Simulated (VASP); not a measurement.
# How the atoms sit in YSi

YSi, orthorhombic, space group Cmcm (No. 63), a = 4.263 Å, b = 10.521 Å and c = 3.852 Å. The picture shows the structure after relaxing cell and atoms with r²SCAN with rVV10 dispersion in VASP.

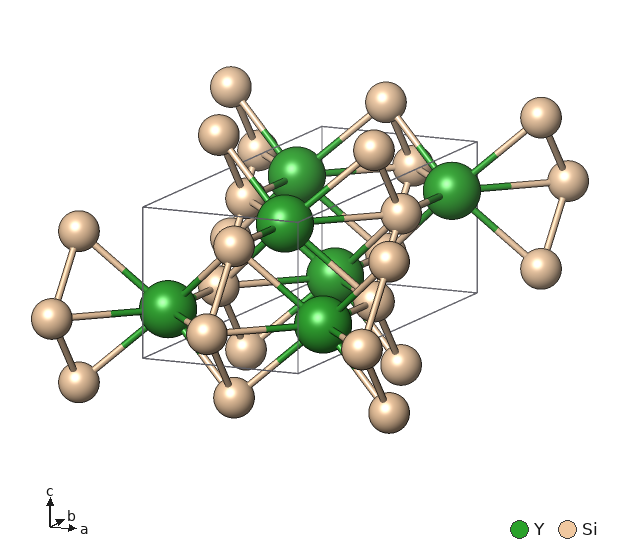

Thin lines mark the conventional cell. Atoms beyond the cell are drawn where they complete the neighbours of those inside.

Around each Y lie seven Si, five at 2.95–2.99 Å and two at 3.12 Å. Each Si is bound to two Si and seven Y. Taken together, the bonds run through the whole crystal in three dimensions.

The conventional cell holds 4 formula units in 172.8 Å³, which makes a density of 4.50 g/cm³.

Cost of the run (VASP, cell relaxation, r2SCAN+rVV10, YSi, 4 atoms, k-mesh 5×5×5, cutoff 520 eV): 6.9 min of wall time on 4 MPI ranks of Intel Xeon 6975P-C (Granite Rapids), shared host.
